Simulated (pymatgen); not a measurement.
# Replacing Sb by P in PbSbBrO₂: what the powder lines tell

PbSbBrO₂ (space group Cmcm, No. 63), with a = 5.757 Å, b = 12.923 Å and c = 5.570 Å (computed by DFT). Kinematic patterns for Cu Kα radiation (1.5418 Å), with 5 %, 30 % and 50 % of the Sb atoms replaced at random by P. Each pattern is scaled to its strongest line.

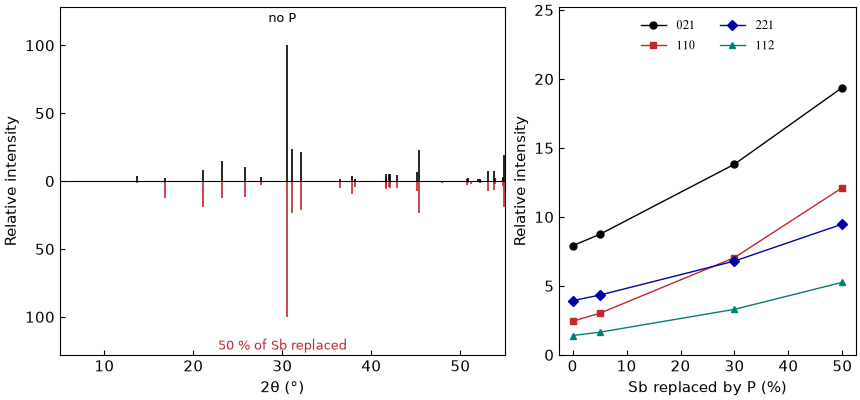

(021) at 21.06° changes most, from 8 % of the strongest line to 19 %. P has 15 electrons, Sb 51, so the site scatters X-rays less strongly, and lines in which it adds to or cancels the other atoms grow or fade. The cell was kept fixed, so the lines stay where they are; in a real solid solution the lattice constants would change too and shift them. Whether PbSbBrO₂ takes this structure at room conditions isn't tested here.

Run times and hardware (pymatgen, X-ray powder pattern, SbPbBrO2): 4 runs, 0.94 to 0.98 s each, on 1 thread of Intel Xeon 6975P-C (Granite Rapids), shared host.
